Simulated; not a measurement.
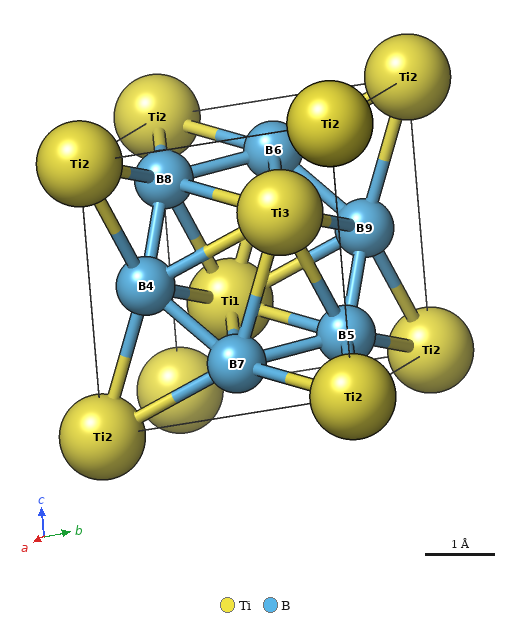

Fig. 1: The structure as given in the input (ball-and-stick view of the cell of the calculation, seen slightly off an axis; atoms are numbered from 1 in the order of the input). Near neighbours in the crystal (not all of them lie inside the picture): Ti has 12 B at 2.38 Å; B has 3 B at 1.75 Å and 6 Ti at 2.38 Å.

## TiB$_{2}$: single-point calculation

- system: TiB$_{2}$ (P6/mmm, 9 atoms in the cell)
- method: DFT PBE, scalar-relativistic, plane waves, PAW, no spin polarisation

The structure derives from an entry of the Crystallography Open Database. It belongs to a series of runs on one base structure; here: the relaxed cell repeated 3 times. Figures and captions count atoms from 1; the log counts them from 0 in places.

Input
```yaml
crystal:
  lattice:
    - [1.5159024265, 2.625620022, -3.2242295241]
    - [1.5159024265, -2.625620022, -3.2242295241]
    - [-3.0318048529, 0.0, -3.2242295241]
  atoms:
    - { symbol: Ti, position: [0.3333333333, 0.3333333333, 0.3333333333] }
    - { symbol: Ti, position: [0.0, 0.0, 0.0] }
    - { symbol: Ti, position: [0.6666666667, 0.6666666667, 0.6666666667] }
    - { symbol: B, position: [0.8333333333, 0.1666666667, 0.5] }
    - { symbol: B, position: [0.5, 0.8333333333, 0.1666666667] }
    - { symbol: B, position: [0.1666666667, 0.5, 0.8333333333] }
    - { symbol: B, position: [0.8333333333, 0.5, 0.1666666667] }
    - { symbol: B, position: [0.5, 0.1666666667, 0.8333333333] }
    - { symbol: B, position: [0.1666666667, 0.8333333333, 0.5] }
basis:
  ecutwfc: 420
kpoints:
  mp_grid: { grid: [12, 12, 12] }
hamiltonian:
  xc: pbe
scf:
  occupations: { method: gaussian, width: 0.15 }
output:
  forces: true
  stress: true
  eigenvalues: true
  write_density: true
  write_potential: true
  elf: true
  volumetric_format: npy
```

Hardware: 1 thread of Arm Neoverse N1, 16 GiB of memory available, shared host.

Run as:
```bash
dft run input.yaml --threads 1 --pin off --max-ram 2560MiB --backend cpu --events-out ev --progress --plain --runs-dir out
```

What the program printed
```
Engine: dft, aarch64-unknown-linux-gnu
Pseudopotentials: kind: paw
Pseudopotential: Ti, paw, valence charge 12, recommended cutoff 420 eV (normal), Ti.paw
Pseudopotential: B, paw, valence charge 3, recommended cutoff 420 eV (normal), B.paw
Functional definition: PBE
  parameter kappa = 0.804
  parameter beta = 0.06672455060314922
  exchange = pbe_x(kappa = kappa, mu = beta*pi^2/3)
  correlation = pbe_c(beta = beta)
Crystal: 9 atoms, lattice volume = 76.998 Å³
Basis set: ecut = 420 eV, 1535 PW (Γ), exchange–correlation on 60×60×60 points (8 copies of the dense FFT grid, shifted against one another)
Bands: 36, of which v1, the nominal top of the filled ones, is band 27 counted from 1 (26 counted from 0)
Symmetry: 36 space group operations
Space group: P6/mmm (ITA 191), of the structure as read, at distance tolerance 4.3e-5 Å
k-points: 189 of 1728
Non-local potential: Ti, projectors of the file, l = 0: 3, l = 1: 2, l = 2: 3, l = 3: 1
Non-local potential: B, projectors of the file, l = 0: 2, l = 1: 2, l = 2: 1
PAW form: soft (Blöchl's): semilocal exchange-correlation on the pseudo side does not see the compensation charge
PAW one-centre angular grid: Ti, 590 points (default); XC on 64 Gauss nodes
PAW one-centre angular grid: B, 110 points (default); XC on 64 Gauss nodes
Initial density: superposition of atomic densities (neutral atoms: chi_scale 0, normalization atom), corrected by the library's trained network
Initial wavefunctions: pseudopotential atomic-orbital guess
Functional: x = pbe(κ = 0.804, μ = 0.2195149727645171), c = pbe(β = 0.06672455060314922)
SCF iter   1: F=—  HF=-8444.091303 eV  |F-HF|=—  |Δ(HF+E_count)|=         —  Δρ=2.95e-3  dr2=5.20e-3  ethr=1.77e-3  ⟨swp⟩=5.0  Hψ=26709  notcnv=0
preconditioner: auto → Kerker (q_TF=auto, 2.572 Å⁻¹)  [metal: Δε(μ)=0.006 eV  Ē_g=7.585 eV  σ=0.150 eV  W_gap=0.02  n_scr=20 (ndim 8)  ℏωp=23.2 eV  f_vac=0.000  D(μ)=0.94/eV (n_scr^D=0)]
SCF iter   2: F=—  HF=-8444.089584 eV  |F-HF|=—  |Δ(HF+E_count)|=   1.72e-3  Δρ=1.44e-3  dr2=1.12e-3  ethr=9.63e-6  ⟨swp⟩=2.1  Hψ=9605  notcnv=0
SCF iter   3: F=—  HF=-8444.089404 eV  |F-HF|=—  |Δ(HF+E_count)|=   1.80e-4  Δρ=3.17e-4  dr2=5.65e-5  ethr=2.07e-6  ⟨swp⟩=2.5  Hψ=9611  notcnv=0
SCF iter   4: F=—  HF=-8444.089191 eV  |F-HF|=—  |Δ(HF+E_count)|=   2.13e-4  Δρ=4.97e-5  dr2=1.68e-6  ethr=1.05e-7  ⟨swp⟩=2.3  Hψ=8089  notcnv=0
iter 5 did not close the SCF: its close was put off for the readings that it lacked (scf_convergence_deferred on its scf_iter line)
SCF iter   5: F=-8444.089191 eV  HF=-8444.089191 eV  |F-HF|=3.68e-9  |Δ(HF+E_count)|=   1.90e-8  Δρ=9.33e-6  dr2=4.35e-8  ethr=3.10e-9  ⟨swp⟩=2.0  Hψ=8202  notcnv=0
SCF iter   6: F=-8444.089191 eV  HF=-8444.089191 eV  |F-HF|=1.02e-9  |Δ(HF+E_count)|=   1.30e-8  Δρ=2.01e-6  dr2=2.30e-9  ethr=8.06e-11  ⟨swp⟩=9.3  Hψ=38758  notcnv=0
SCF 1 converged in 6 iterations: F = -8444.089191 eV  dr2 = 2.30e-9
  greatest PAW one-centre occupation: 0.999 electrons in one spin orbital (limit 2), on the Ti atom at site 2 (counted from 0), in its partial waves of l = 0
SCF converged after 6 iterations
Free energy (F): -8444.089191 eV
Harris-Foulkes:  -8444.089191 eV  (|F-HF|=1.02e-9)
Internal energy: -8444.078575 eV  (E = F + TS)
E sigma→0 (E₀):  -8444.083883 eV
Entropy (-TS):   -0.010616 eV (-1.180 meV/atom)
Fermi energy:    15.193277 eV
--- Per-component energies (eV) ---
  E_band       = -281.269931
  E_kinetic    = 1127.816120
  E_local      = -2363.025393  (includes V_loc(G=0)·N_el)
  E_nonlocal   = 86.392501
  E_hartree    = 1001.791909
  E_xc         = -495.272738
  E_vxc        = -608.367477  (∫ρ·V_xc dr)
  E_paw        = -3613.820931  (= ΣΔE_a)
  E_vpaw       = -527.671904  (= ΣTr[D̂ρ^β])
  E_aug_tail   = 0.000300  (compensation charges beyond the density's cutoff)
  E_ewald      = -4187.960343
  E_smearing   = -0.010616  (= −TS)
  E_closure    = 0.000000  (closes the sum)
  Σ components = -8444.089191   (vs F -8444.089191, Δ=0.00e0)
--- Forces (eV/Å), atoms counted from 1 ---
  atom   1  Ti     0.00000000     0.00000000     0.00000000
  atom   2  Ti     0.00000000     0.00000000     0.00000000
  atom   3  Ti     0.00000000    -0.00000000     0.00000000
  atom   4  B      0.00000000     0.00000000    -0.00000000
  atom   5  B      0.00000000     0.00000000     0.00000000
  atom   6  B      0.00000000     0.00000000    -0.00000000
  atom   7  B      0.00000000    -0.00000000     0.00000000
  atom   8  B      0.00000000    -0.00000000    -0.00000000
  atom   9  B      0.00000000    -0.00000000    -0.00000000
  max |Σ_I F_I| component: 7.40e-17 eV/Å
--- Stress (GPa, compression-positive) ---
        0.045168       0.000000       0.000000
        0.000000       0.045168      -0.000000
        0.000000       0.000000       0.026095
  P = ⅓ Tr σ = 0.0388 GPa (0.388 kbar)
--- Band table (eV; the first three rows and the last of 189) ---
  k-point 0: bands = ["-41.7556", "-41.6841", "-41.6841", "-18.1662", "-18.1662", "-18.1130", "-18.0621", "-18.0621", "-18.0621", "-18.0621", "-17.8033", "-17.8033", "1.6556", "6.6593", "6.6593", "6.6593", "6.6593", "8.9864", "8.9864", "12.2232", "12.2232", "12.2232", "12.2232", "12.5458", "12.5458", "12.8585", "13.0578", "17.0631", "17.0631", "17.5764", "17.5764", "18.4939", "18.4939", "18.4939", "18.4939", "18.8296"]
  k-point 1: bands = ["-41.7543", "-41.6859", "-41.6836", "-18.1794", "-18.1537", "-18.1131", "-18.0933", "-18.0927", "-18.0293", "-18.0223", "-17.8126", "-17.8053", "1.7107", "6.2482", "6.2931", "6.9583", "7.0764", "8.9485", "9.2020", "12.0785", "12.1316", "12.1963", "12.4236", "12.4529", "12.5430", "12.5869", "13.3034", "17.0181", "17.1124", "17.4780", "17.6009", "18.2016", "18.4124", "18.5353", "18.6199", "18.6421"]
  k-point 2: bands = ["-41.7504", "-41.6893", "-41.6841", "-18.1923", "-18.1427", "-18.1200", "-18.1131", "-18.1118", "-17.9958", "-17.9791", "-17.8392", "-17.8114", "1.8740", "5.7402", "5.9837", "7.1724", "7.5389", "9.0921", "9.5363", "11.9643", "12.0049", "12.0493", "12.0833", "12.2408", "12.5125", "12.7750", "13.5762", "16.8577", "17.1439", "17.2318", "17.6117", "18.0897", "18.2518", "18.3120", "18.3473", "18.5092"]
  k-point 188: bands = ["-41.7407", "-41.6911", "-41.6911", "-18.3151", "-18.0795", "-18.0795", "-18.0766", "-18.0766", "-18.0766", "-18.0766", "-17.7868", "-17.7868", "3.5876", "6.7822", "6.7822", "6.7822", "6.7822", "7.5595", "8.1830", "8.1830", "12.8399", "12.8399", "12.8399", "12.8399", "14.5979", "14.5979", "14.9755", "14.9755", "15.6050", "15.6050", "16.8312", "17.2612", "17.2612", "17.2612", "17.2612", "17.2947"]
```

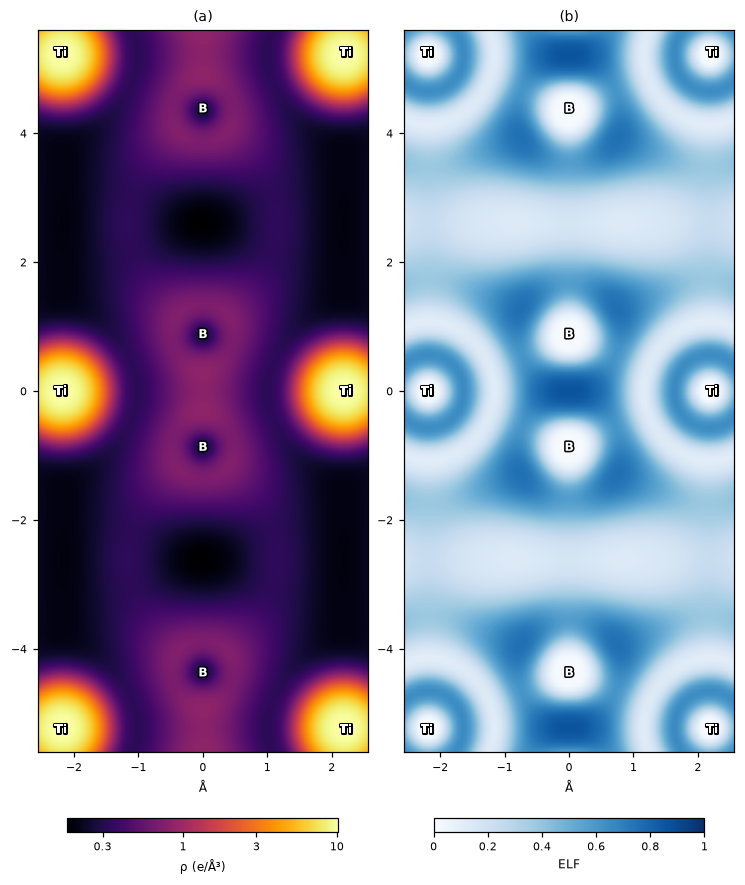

Fig. 2: (a) valence pseudo-density; (b) ELF on the (101) plane of the calculation cell. B–B (1.75 Å): ρ is about 0.81 e/Å³ halfway, a local maximum along the line; the ELF peaks at about 0.85 between the atoms (a covalent bond). Ti–B (2.38 Å): ρ is about 0.33 e/Å³ halfway; the ELF is about 0.20 at the midpoint. Away from the nuclei the density in this plane falls to 0.18 e/Å³ at its lowest. The strong features right at Ti lie inside the PAW spheres (semicore, d or f shells) and say nothing about bonding. The fields are those of the smooth PAW valence density.

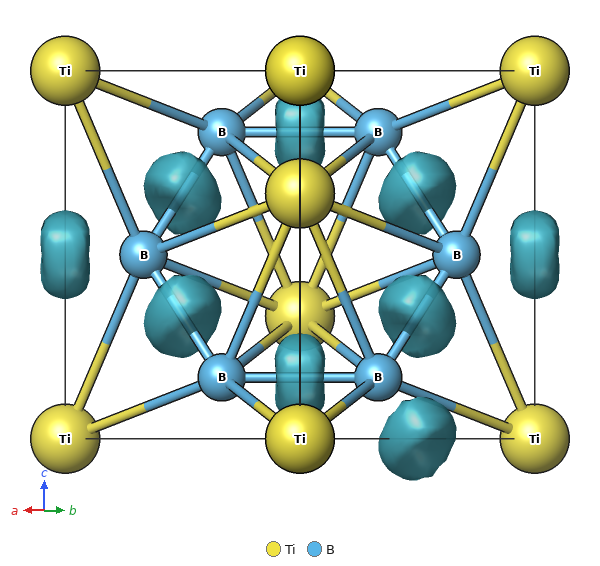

Fig. 3: Isosurface of the electron localisation function at 0.75 (cyan), seen along [110]. Only the valence region is drawn (cores and ρ < 0.01 e/Å³ removed). Sticks mark near contacts. The outline is the calculation cell. The ELF exceeds this value in nine regions between bonded B–B atoms (shared pairs), counted in one cell of 9 atoms. Along the contacts the grid gives the following. Ti–B (2.38 Å): the ELF is about 0.20 at the midpoint.

Summary

- outcome: converged
- space group (tolerance 0.01 Å): P6/mmm (191)
- electrons treated: 54
- free energy: −8444.0892 eV
- Fermi energy: 15.193 eV
- gap on the k-point mesh: none (metallic)
- pressure: 0.04 GPa
- largest force (length of the vector): under 0.001 eV/Å
- wall time: 65 s
- peak memory: 0.6 GiB
